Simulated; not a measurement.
# Bands of InP along high-symmetry lines

InP in the hexagonal space group P6₃mc, a = 4.111 Å and c = 6.755 Å. These bands were calculated with the LDA functional (a plane-wave cutoff of 420 eV and 12 × 12 × 6 k-points). Dots are the computed points. Zero is the top of the valence band.

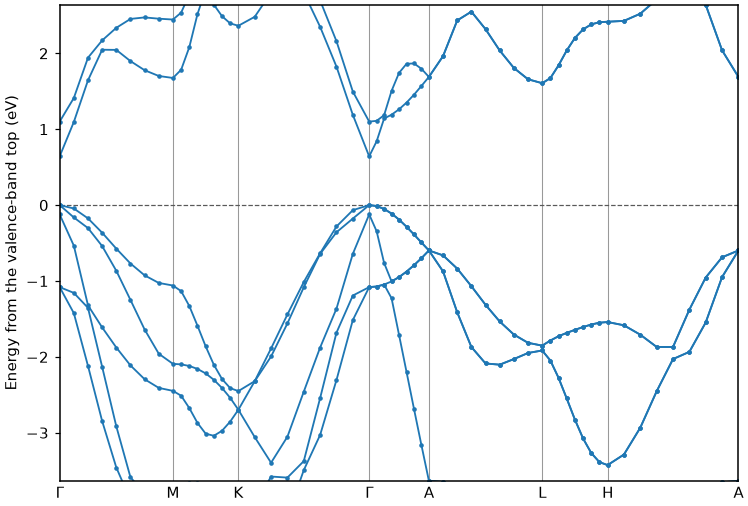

Both band edges lie at Γ on this path. The gap is 0.64 eV and direct on this path, to within 0.01 eV. Spin–orbit coupling is left out; with In in the crystal it would split and shift some of these bands, gaps included.

Run times and hardware (LDA, InP, 4 atoms, k-mesh 12×12×6, cutoff 420 eV), all on 2 threads of AMD EPYC 7B13 (Zen 3), shared host:

| run | dense mesh | wall time |
| --- | --- | --- |
| cell relaxation | – | 13 s |
| SCF, dense-mesh levels and bands, from a saved state | 18×18×10 | 24 s |
